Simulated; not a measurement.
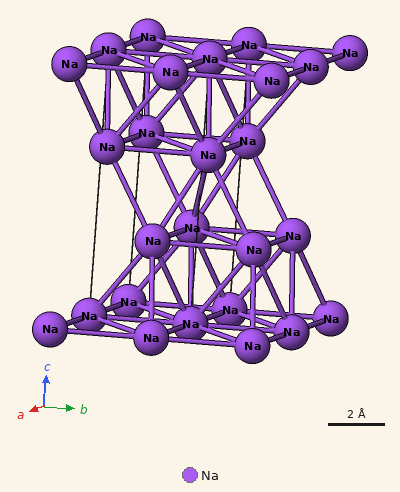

**Figure 1.** The input geometry (ball-and-stick view of the reduced cell, repeated 2 × 2 × 1, seen slightly off an axis). Near neighbours in the crystal (not all of them lie inside the picture): Na has 12 Na at 3.70 to 3.79 Å.

Run report: Na, single-point calculation

The run: single-point calculation of Na (C2/m, 3 atoms in the cell). Method and program: DFT LDA, scalar-relativistic, plane waves, PAW, no spin polarisation.

The structure derives from a Materials Project entry.

Input file:
```yaml
crystal:
  lattice:
    - [3.1966520447, -1.8565520294, 0.0]
    - [3.1966520447, 1.8565520294, 0.0]
    - [-2.1744518352, 0.0, 9.3648511597]
  atoms:
    - { symbol: Na, position: [0.0, 0.0, 0.0] }
    - { symbol: Na, position: [0.222415, 0.222415, 0.666676] }
    - { symbol: Na, position: [0.777585, 0.777585, 0.333324] }
basis:
  ecutwfc: 420
  fft_grid_basis: typed
kpoints:
  mp_grid: { grid: [10, 10, 4] }
hamiltonian:
  xc: lda
  pseudopotentials: { kind: paw }
scf:
  occupations: { method: gaussian, width: 0.05 }
output:
  forces: true
  stress: true
  eigenvalues: true
  bader: true
  write_density: true
  volumetric_format: npy
```

Hardware: 1 thread of Arm Neoverse N1, 98 GiB of memory available, shared host.

Launch command:
```bash
dft run input.yaml --threads 1 --pin off --max-ram 2560MiB --backend cpu --events-out ev --progress --plain --runs-dir out
```

Output:
```
Engine: dft, aarch64-unknown-linux-gnu
Pseudopotentials: kind: paw
Pseudopotential: Na, paw, valence charge 9, recommended cutoff 420 eV (normal), Na.paw
Functional definition: SPW92
  exchange = slater_x
  correlation = pw_c
Crystal: 3 atoms, lattice volume = 111.156 Å³
Basis set: ecut = 420 eV, 2163 PW (Γ)
Bands: 18, of which v1, the nominal top of the filled ones, is band 14 counted from 1 (13 counted from 0)
Symmetry: 4 space group operations
Space group: C2/m (ITA 12), of the structure as read, at distance tolerance 4.8e-5 Å
k-points: 117 of 400
Non-local potential: Na, projectors of the file, l = 0: 3, l = 1: 2, l = 2: 1
PAW form: soft (Blöchl's): semilocal exchange-correlation on the pseudo side does not see the compensation charge
PAW frozen core: Na, regenerated for the run's functional, and the local potential with it (the file was generated under x = pbe(κ = 0.804, μ = 0.2195149727645171), c = pbe(β = 0.06672455060314922))
PAW one-centre angular grid: Na, 110 points (default); XC on 64 Gauss nodes
Initial density: superposition of atomic densities (neutral atoms: chi_scale 0, normalization atom), corrected by the library's trained network
Initial wavefunctions: pseudopotential atomic-orbital guess
Functional: x = slater, c = lda
SCF iter   1: F=—  HF=-4399.805179 eV  |F-HF|=—  |Δ(HF+E_count)|=         —  Δρ=5.10e-3  dr2=1.20e-2  ethr=1.77e-3  ⟨swp⟩=4.2  Hψ=9111  notcnv=0
preconditioner: auto → Kerker (q_TF=auto, 2.155 Å⁻¹)  [metal: Δε(μ)=0.005 eV  Ē_g=4.095 eV  σ=0.050 eV  W_gap=0.06  n_scr=22 (ndim 8)  ℏωp=6.1 eV  f_vac=0.000  D(μ)=1.82/eV (n_scr^D=4)]
SCF iter   2: F=—  HF=-4399.794387 eV  |F-HF|=—  |Δ(HF+E_count)|=   1.08e-2  Δρ=1.50e-3  dr2=1.28e-3  ethr=4.44e-5  ⟨swp⟩=2.0  Hψ=4584  notcnv=0
SCF iter   3: F=—  HF=-4399.793978 eV  |F-HF|=—  |Δ(HF+E_count)|=   4.09e-4  Δρ=2.41e-4  dr2=7.64e-5  ethr=4.74e-6  ⟨swp⟩=2.0  Hψ=3462  notcnv=0  defer=1
SCF iter   4: F=—  HF=-4399.794036 eV  |F-HF|=—  |Δ(HF+E_count)|=   5.82e-5  Δρ=1.08e-4  dr2=1.01e-5  ethr=2.83e-7  ⟨swp⟩=2.2  Hψ=3637  notcnv=0  defer=1
SCF iter   5: F=—  HF=-4399.794037 eV  |F-HF|=—  |Δ(HF+E_count)|=   7.91e-7  Δρ=8.28e-5  dr2=3.70e-6  ethr=3.75e-8  ⟨swp⟩=2.0  Hψ=3634  notcnv=0  defer=2
SCF iter   6: F=—  HF=-4399.794035 eV  |F-HF|=—  |Δ(HF+E_count)|=   2.54e-6  Δρ=2.41e-5  dr2=3.57e-7  ethr=1.37e-8  ⟨swp⟩=2.0  Hψ=3338  notcnv=0  defer=2
SCF iter   7: F=-4399.794034 eV  HF=-4399.794034 eV  |F-HF|=1.87e-9  |Δ(HF+E_count)|=   2.30e-7  Δρ=2.17e-6  dr2=1.09e-8  ethr=3.70e-10  ⟨swp⟩=5.3  Hψ=7833  notcnv=0
SCF 1 converged in 7 iterations: F = -4399.794034 eV  dr2 = 1.09e-8
  greatest PAW one-centre occupation: 0.999 electrons in one spin orbital (limit 2), on the Na atom at site 0 (counted from 0), in its partial waves of l = 0
```

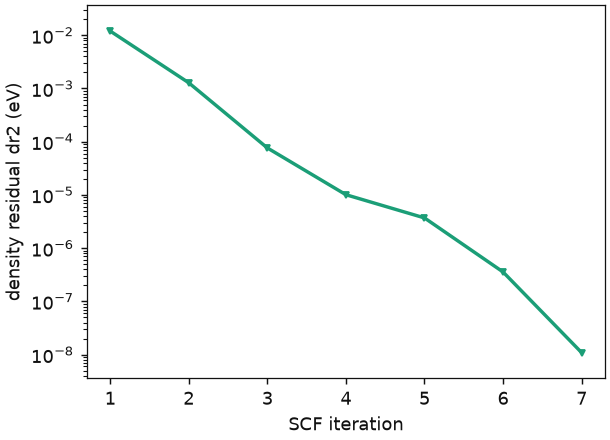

**Figure 2.** Convergence of the self-consistent field: density residual dr2 against the SCF iteration. The residual falls at every step.

```
SCF converged after 7 iterations
Free energy (F): -4399.794034 eV
Harris-Foulkes:  -4399.794034 eV  (|F-HF|=1.87e-9)
Internal energy: -4399.791755 eV  (E = F + TS)
E sigma→0 (E₀):  -4399.792895 eV
Entropy (-TS):   -0.002279 eV (-0.760 meV/atom)
Fermi energy:    1.532125 eV
--- Per-component energies (eV) ---
  E_band       = -725.954829
  E_kinetic    = 360.001991
  E_local      = -4328.373373  (includes V_loc(G=0)·N_el)
  E_nonlocal   = 349.792424
  E_hartree    = 1579.738790
  E_xc         = -111.833031
  E_vxc        = -145.511077  (∫ρ·V_xc dr)
  E_paw        = -734.038055  (= ΣΔE_a)
  E_vpaw       = -121.339063  (= ΣTr[D̂ρ^β])
  E_aug_tail   = -0.000036  (compensation charges beyond the density's cutoff)
  E_ewald      = -1515.503134
  E_core_change = 0.422670  (= ΣΔE_core)
  E_smearing   = -0.002279  (= −TS)
  E_closure    = -0.000000  (closes the sum)
  Σ components = -4399.794034   (vs F -4399.794034, Δ=0.00e0)
--- Forces (eV/Å), atoms counted from 1 ---
  atom   1  Na     0.00000000     0.00000000     0.00000000
  atom   2  Na     0.00148699    -0.00000000    -0.00016667
  atom   3  Na    -0.00148699     0.00000000     0.00016667
  max |Σ_I F_I| component: 2.71e-20 eV/Å
--- Stress (GPa, compression-positive) ---
       -0.548494      -0.000000      -0.174766
       -0.000000      -0.631724       0.000000
       -0.174766       0.000000      -1.165839
  P = ⅓ Tr σ = -0.7820 GPa (-7.820 kbar)
--- Band table (eV; the first three rows and the last of 117) ---
  k-point 0: bands = ["-50.9044", "-50.9031", "-50.9031", "-23.4189", "-23.4189", "-23.3978", "-23.3976", "-23.3976", "-23.3975", "-23.3948", "-23.3946", "-23.3942", "-1.7117", "0.0312", "0.0314", "5.0265", "5.0273", "11.9270"]
  k-point 1: bands = ["-50.9042", "-50.9035", "-50.9028", "-23.4248", "-23.4108", "-23.3985", "-23.3983", "-23.3967", "-23.3966", "-23.3965", "-23.3948", "-23.3947", "-1.6011", "-0.7245", "0.9879", "3.5038", "6.7263", "10.5554"]
  k-point 2: bands = ["-50.9040", "-50.9039", "-50.9027", "-23.4270", "-23.4026", "-23.4026", "-23.3987", "-23.3986", "-23.3956", "-23.3956", "-23.3956", "-23.3955", "-1.2708", "-1.2706", "2.0153", "2.2877", "8.5836", "8.5887"]
  k-point 116: bands = ["-50.9023", "-50.9018", "-50.9018", "-23.4309", "-23.4286", "-23.4267", "-23.4081", "-23.4061", "-23.4059", "-23.4058", "-23.4007", "-23.4004", "1.9527", "2.0468", "2.9281", "3.3633", "4.1366", "4.2834"]
--- Bader charges: 3 sites ---
  site symbol  charge [e]  shift [e]
     0     Na      0.0015     0.0000
     1     Na     -0.0007     0.0000
     2     Na     -0.0007     0.0000
  estimated error of the sums over rays = 2.6e-5 e
```

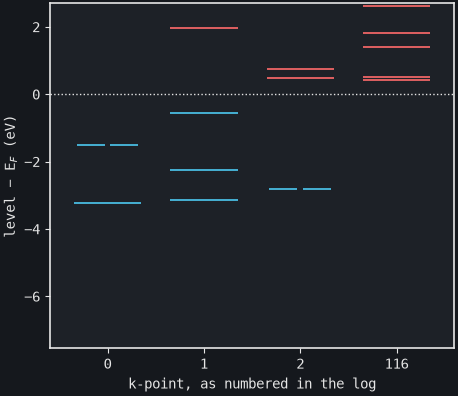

**Figure 3.** Kohn–Sham levels near the Fermi level (dotted) at the few k-points that the log prints; levels within 0.02 eV of each other stand side by side. The system is metallic on the full mesh.

Key numbers:

```json
{"quantity": "outcome", "value": "converged"}
{"quantity": "space group (tolerance 0.01 Å)", "value": "C2/m (12)"}
{"quantity": "electrons treated", "value": "27"}
{"quantity": "free energy", "value": "−4399.7940 eV"}
{"quantity": "Fermi energy", "value": "1.532 eV"}
{"quantity": "gap on the k-point mesh", "value": "none (metallic)"}
{"quantity": "pressure", "value": "−0.78 GPa"}
{"quantity": "largest force (length of the vector)", "value": "0.001 eV/Å"}
{"quantity": "wall time", "value": "31 s"}
{"quantity": "peak memory", "value": "0.42 GiB"}
```
